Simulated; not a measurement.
# V_P (+3) in a 54-atom cell of BP (F-43m), part 2 of 2

How does the lattice of BP (F-43m) respond to V_P at charge +3, and which states lie at the filling edge? The model is a cell of 54 host atoms with 1 P taken out.

Plane-wave PAW DFT, r2SCAN; relaxation and single points of a defect supercell at fixed charge in a uniform background.

So far: Set-up; Relaxation, r2SCAN.

## 2. Relaxation, r2SCAN (continued)

Level of this step: plane-wave PAW DFT, r2SCAN; relaxation of all atoms of a defect supercell at fixed charge in a uniform background; PAW set soft_1.

Relaxation path:

```tsv
step	energy less that of the first step (eV)	largest force component (eV/Å)
1	0.0000	1.5920
2	-1.7270	1.1763
3	-2.6241	0.6265
4	-2.7765	0.1507
5	-2.7700	0.1959
6	-2.7852	0.0292
7	-2.7855	0.0044
8	-2.7855	0.0042
9	-2.7855	0.0063
10	-2.7855	0.0238
11	-2.7856	0.0092
12	-2.7856	0.0091
13	-2.7857	0.0080
14	-2.7853	0.0320
15	-2.7858	0.0033
16	-2.7858	0.0057
```

Relaxation steps 5, 14 were tried and not accepted.

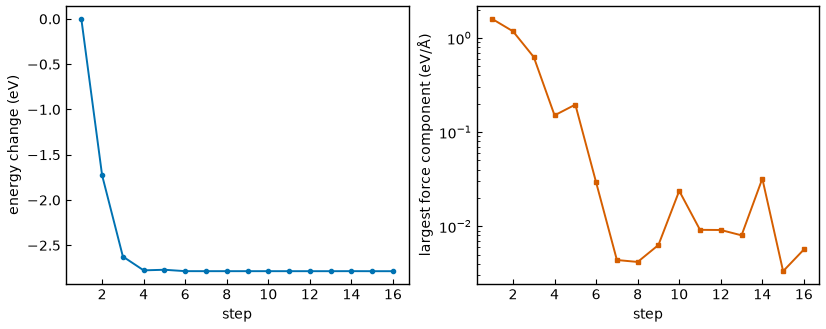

Energy and largest force along the relaxation.

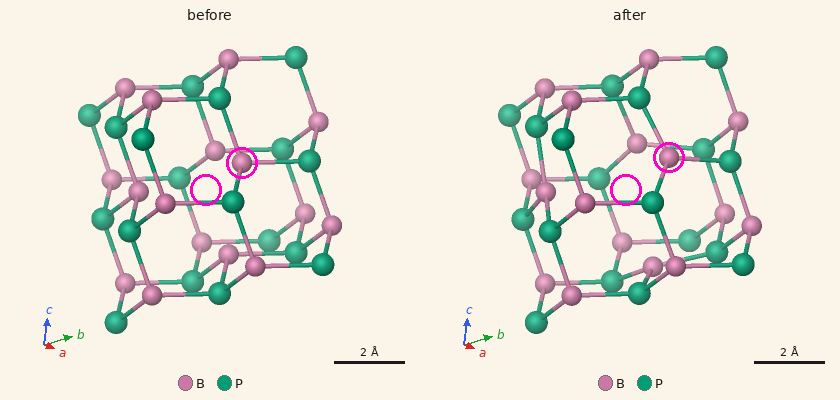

Before and after: the atoms that start within 5 Å of the centre. B34, which moves most, is ringed if it is among them. A ring with no atom in it marks the empty centre.

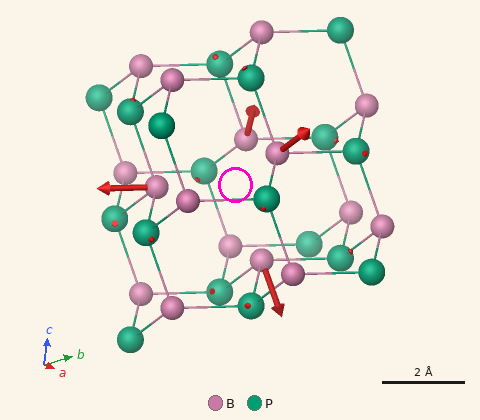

Displacements in the relaxation from the typed sites near the centre, exaggerated, the mean shift taken out; the longest in the cell stands for 0.39 Å. A ring marks the centre wherever it is empty.

The atoms that moved most (Å, from the sites as typed, ahead of the random displacement, the mean shift of all atoms taken out):

```tsv
atom	dx	dy	dz	length
B34	0.226	0.224	0.225	0.390
B28	-0.222	0.221	-0.222	0.384
B32	-0.219	-0.222	0.221	0.382
B16	0.221	-0.221	-0.219	0.382
P15	0.010	-0.030	0.009	0.033
P4	-0.008	-0.028	-0.009	0.031
P51	0.008	-0.009	0.027	0.029
P13	0.027	-0.008	0.008	0.029
```

The largest force component ends at 0.0057 eV/Å, within the tolerance of 0.02 eV/Å. The energy fell by 2.79 eV, counted from the randomly displaced start.

Neighbours of the ideal centre at the end:

```tsv
atom	distance (Å)
B16	2.374
B28	2.376
B34	2.380
B32	2.383
P47	3.259
P11	3.261
P6	3.261
P21	3.266
P27	3.266
P51	3.268
P15	3.268
P45	3.269
P4	3.269
P25	3.270
P13	3.272
P8	3.275
```

## 3. Levels and charges at this geometry

This run also reports how far each state near the gap is spread.

qp3.point/input.yaml

```yaml
crystal:
  checkpoint: "../qp3.relax.run"
  host: checkpoint
total_charge: 3
basis:
  ecutwfc: 500
  xc_grid: 2
hamiltonian:
  xc: r2scan
  pseudopotentials: { kind: paw, paw: { folder: soft_1 } }
kpoints:
  mp_grid: { grid: [2, 2, 2], shift: [0.5, 0.5, 0.5] }
scf:
  occupations: { method: fixed }
  max_iter: 60
output:
  forces: true
  eigenvalues: true
  charged_corrections:
    epsilon: 9.31
    static_epsilon: 9.42
    defect_position: [0.25, 0.583333, 0.583333]
  eigenstates: { localisation: true }
  populations: true
checkpoint:
  read: "../qp3.relax.run"
  write: "../qp3.point.run"
  compress: false
  write_wavefunctions: false
  write_every: 100000
```

Run with:

```console
$ dft run input.yaml --threads 4 --pin off --max-ram 7536MiB --backend cpu --events-out ev --progress --plain --runs-dir out
```

Numbers of over 12 decimals in the logs are rounded to 6 here.

The program printed:

```text
[...]
crystal.checkpoint: the structure is that of <dir>, a `relax` run, at its step 16: its result, under r2scan at a charge of 3 e; 53 atoms read, 0 with a starting moment; crystal.structure_sha256 for this input is
[...]
Crystal: 53 atoms, lattice volume = 658.912 Å³
Basis set: ecut = 500 eV, 16625 PW (Γ), exchange–correlation on 144×144×144 points (8 copies of the dense FFT grid, shifted against one another)
Bands: 157, of which v1, the nominal top of the filled ones, is band 104 counted from 1 (103 counted from 0)
Symmetry: 1 space group operations
[...]
k-points: 4 of 8 (time reversal used)
[...]
SCF iter   1: F=—  HF=-24010.257240 eV  |F-HF|=—  |Δ(HF+E_count)|=         —  Δρ=5.93e-7  dr2=1.79e-9  dr2_τ=2.36e-11  ethr=2.73e-12  ⟨swp⟩=3.0  Hψ=1463  notcnv=0
[...]
SCF iter   2: F=-24010.257240 eV  HF=-24010.257240 eV  |F-HF|=3.89e-10  |Δ(HF+E_count)|=  5.64e-10  Δρ=3.60e-7  dr2=6.56e-10  dr2_τ=5.70e-12  ethr=1.00e-12  ⟨swp⟩=2.0  Hψ=1060  notcnv=0
SCF 1 converged in 2 iterations: F = -24010.257240 eV  dr2 = 6.56e-10
[...]
SCF converged after 2 iterations
Free energy (F): -24010.257240 eV
[...]
Internal energy: -24010.257240 eV  (E = F + TS)
E sigma→0 (E₀):  -24010.257240 eV
Fermi energy:    7.788602 eV
[...]
--- Forces (eV/Å), atoms counted from 1 ---
  atom   1  B      0.00463696    -0.00506342     0.00054465
  atom   2  P     -0.00447079     0.00316123    -0.00017008
  [... 3 atoms left out ...]
  atom   6  P      0.00295949     0.00360188     0.00069230
  [... 4 atoms left out ...]
  atom  11  P     -0.00141360     0.00412001    -0.00039177
  [... 4 atoms left out ...]
  atom  16  B      0.00115714    -0.00146529     0.00245221
  [... 4 atoms left out ...]
  atom  21  P     -0.00127386     0.00254408    -0.00440982
  [... 5 atoms left out ...]
  atom  27  P     -0.00288364     0.00276179    -0.00250348
  atom  28  B      0.00063679     0.00195991     0.00341158
  [... 3 atoms left out ...]
  atom  32  B     -0.00068020    -0.00035007     0.00017389
  [... 1 atom left out ...]
  atom  34  B     -0.00105595     0.00039170     0.00018144
  [... 12 atoms left out ...]
  atom  47  P      0.00140094     0.00450040    -0.00170268
  [... 3 atoms left out ...]
  atom  51  P     -0.00040255     0.00243928    -0.00075548
  [... 2 atoms left out ...]
  max |Σ_I F_I| component: 4.39e-3 eV/Å
--- Charged-cell corrections in eV (Makov–Payne, q = +3.000 e, ε = 9.310 of the electrons, 9.420 with the ions) ---
[...]
E_corr1          = +2.310176  (monopole, q²α_M/2εL)
  F Makov-Payne    = n/a  (the rows are of the electrons' constant alone; dft place-levels tells what screens the charge)
[...]
--- Band table (eV) ---
[...]
[... further k-points left out ...]
--- Löwdin populations: 53 sites ---
  site symbol       q [e]
     0      B      3.5608
     1      P      4.2964
  [... 3 atoms left out ...]
     5      P      4.2866
  [... 4 atoms left out ...]
    10      P      4.2862
  [... 4 atoms left out ...]
    15      B      3.2842
  [... 4 atoms left out ...]
    20      P      4.2866
  [... 5 atoms left out ...]
    26      P      4.2863
    27      B      3.2800
  [... 3 atoms left out ...]
    31      B      3.2839
  [... 1 atom left out ...]
    33      B      3.2731
  [... 12 atoms left out ...]
    46      P      4.2858
  [... 3 atoms left out ...]
    50      P      4.2865
  [... 2 atoms left out ...]
  spilling = 0.008253 (of n_electrons = 208.000000)
```

The job ended after 14 s (4 threads of Intel Xeon Platinum 8375C at 2.90GHz (Ice Lake), shared host; peak memory 2.6 GiB).

States next to the filling edge at the first k-point, on the run's own zero (eigenstates.tsv). The participation number counts the atoms that a state is spread over, of 53; bands count from 0.

```tsv
spin	band	energy (eV)	occupation	participation	largest share on	share
both	98	6.829	2.00	44.1	B18	0.03
both	99	7.016	2.00	47.7	B42	0.03
both	100	7.068	2.00	47.8	B14	0.04
both	101	7.098	2.00	43.9	B9	0.04
both	102	7.597	2.00	11.0	B16	0.15
both	103	7.789	2.00	44.7	B9	0.04
both	104	7.868	0.00	44.1	B9	0.04
both	105	9.525	0.00	7.4	B34	0.34
both	106	9.904	0.00	11.5	B16	0.20
both	107	9.909	0.00	11.7	B28	0.26
both	108	10.354	0.00	46.5	B28	0.06
```

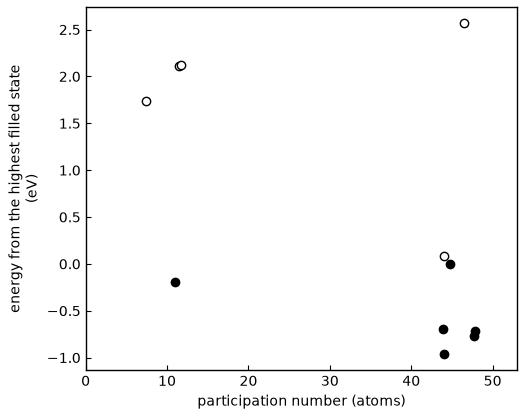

States next to the filling edge at the first k-point: energy against spread. Filled marks are occupied, open marks empty.

Under r2SCAN at the first k-point of a 2×2×2 shifted mesh, the highest filled state is spread over 45 of 53 atoms, and the lowest empty one, 0.08 eV above it, is spread over 44 of 53 atoms.

Löwdin populations of the atoms near the centre, and their excess over far atoms of the same element, which can also hold differences between inequivalent host sites (the log counts sites from 0):

```tsv
atom	distance from the centre (Å)	electrons	excess
B16	2.37	3.284	-0.257
B28	2.38	3.280	-0.261
B34	2.38	3.273	-0.268
B32	2.38	3.284	-0.257
P47	3.26	4.286	-0.004
P11	3.26	4.286	-0.003
P6	3.26	4.287	-0.003
P21	3.27	4.287	-0.003
```

From the caveats of place-levels on the r2SCAN run of this state at a 2×2×2 shifted mesh, each cut to its opening words:

- charge +3: it parts from the run at its places by a charge that spreads by about 1.5 Å along one vector (1.4 Å or more is wide), by its potential at epsilon 9.31, taken [...]
- charge +3: a band-filling correction moves a carrier to the host's band edge, which changes its energy by -1.623 eV
- charge +3: its alignment with the host at atomic sites is doubtful: the mean over the far sites moves by -0.2477 eV from their farther parts to their nearer, more than [...]

## 4. Results

```
charge                                                                 : +3
total moment                                                           : none, the run has no spin polarisation
energy gained in the first finished relaxation of this state as set up : 2.79 eV, from the randomly displaced start
largest displacement from the ideal sites                              : 0.39 Å
atoms nearest to the centre                                            : B 2.37, B 2.38, B 2.38, B 2.38, P 3.26, P 3.26, P 3.26, P 3.27, P 3.27, P 3.27, P 3.27, P 3.27, P 3.27, P 3.27 Å
highest filled state at the first k-point                              : spread over 45 of 53 atoms
lowest empty state at the first k-point                                : 0.08 eV above it, spread over 44 of 53 atoms
```

**Reading.** At charge +3 the cell relaxes by 2.79 eV from its start (a figure that depends in part on that start) in its first finished relaxation; after the last one (r2SCAN) atoms stand up to 0.39 Å from the ideal sites; at the first k-point the highest filled state is spread over 45 of 53 atoms and the lowest empty one lies 0.08 eV above it. place-levels (r2SCAN) holds charge +3 at 0 μB (lowest) and 2 μB (0.26 eV over the lowest), and puts (+3/+2) at 0.00 eV (with band filling) (no change of the lowest state) above the valence top, with a gap of 1.47 eV. The energy fell by 2.786 eV from the randomly displaced start; against the sites as typed, B34 ends farthest off, by 0.39 Å, once the mean shift is taken out. Against a neutral run at the same places, place-levels reads the difference in charge as wide (1.49 Å where it is widest against the cell, wide from 1.38 Å); the carrier so read can be that of either run. Under r2SCAN at a 2×2×2 shifted mesh, the place-levels run that reads this state adds a band-filling term of -1.62 eV, which it does where it finds carriers beyond a band edge of the host. What this leaves open: r2SCAN makes the gap too small and tends to spread out bound carriers.

[Logs are printed without paths, hosts, clocks, repeated set-up lines and the standing remarks that a program may print on its own settings, such as how far it seeks lower states.]

[Hosts, paths, dates, database ids (printed as entryN), source tags and the programs' standing remarks are cut or masked in the printed files.]

[A defect's name tells the site on which it was built; relaxed atoms can leave that site.]

[For some hosts the program warned that the k-mesh of the response run may be too coarse for force constants and the static dielectric constant; such warnings are not shown here.]
